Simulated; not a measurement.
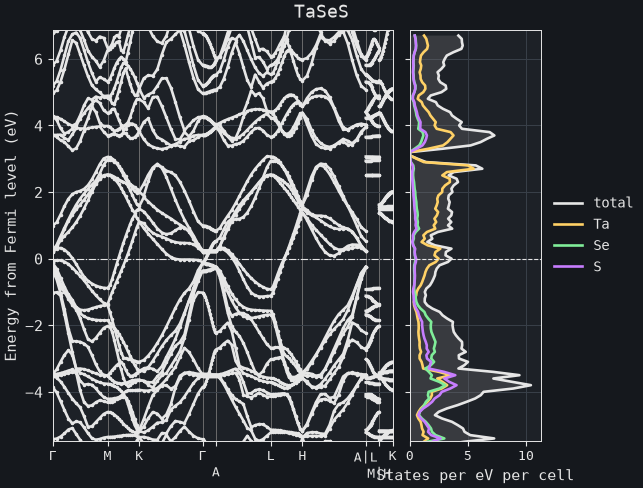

Band structure and density of states. Energies are counted from the Fermi level. The partial curves are projected on Löwdin-orthogonalised atomic shells.

### Which Bravais lattice do the labels of the path belong to?

A hexagonal (primitive) lattice: the path Γ–M–K–Γ–A–L–H–A|L–M|H–K runs through the special points of its Brillouin zone.

System: TaSeS, space group P-3m1 (No. 164), 6 atoms in the cell.

```yaml
crystal:
  lattice:
    - [3.38619, 0.00000, 0.00000]
    - [-1.69309, 2.93252, 0.00000]
    - [0.00000, 0.00000, 11.95866]
  atoms:
    - { symbol: Ta, position: [0.00000, 0.00000, 0.73746] }
    - { symbol: Ta, position: [0.00000, 0.00000, 0.26254] }
    - { symbol: Se, position: [0.66667, 0.33333, 0.87996] }
    - { symbol: Se, position: [0.33333, 0.66667, 0.12004] }
    - { symbol: S, position: [0.33333, 0.66667, 0.61169] }
    - { symbol: S, position: [0.66667, 0.33333, 0.38831] }
```

Level of theory: DFT PBE+D3(BJ), scalar-relativistic, plane waves, PAW, no spin polarisation, 12×12×4 k mesh, Gaussian smearing of 0.1 eV.

### Metal, semiconductor or insulator?

A metal: 2 bands cross the Fermi level along this path.

### Which states dominate at the Fermi level?

By projected weight, the states within 0.3 eV of the Fermi level are Ta (70 %), S (15 %) and Se (15 %).

### What is the density of states at the Fermi level?

The density of states at the Fermi level is about 3.1 per eV and cell (mean within 0.25 eV), or 0.52 per atom.

### Which levels at K lie nearest to the Fermi level?

At K the nearest levels lie 3.10 eV below and 1.11 eV above the Fermi level.

The structure is an invented one, so it need not be a known or stable phase. Spin-orbit coupling is left out, which matters for Ta.

Cost: the PBE+D3(BJ) single point behind this (6 atoms in its input) took 74 s of wall time on one thread of Intel Xeon 6975P-C (Granite Rapids), with a peak memory of 0.76 GiB. Launch command: `dft run input.yaml --threads 1 --pin off --max-ram 2560MiB --backend cpu --events-out ev --progress --plain --runs-dir out`. The host was shared, and the program was a development build.
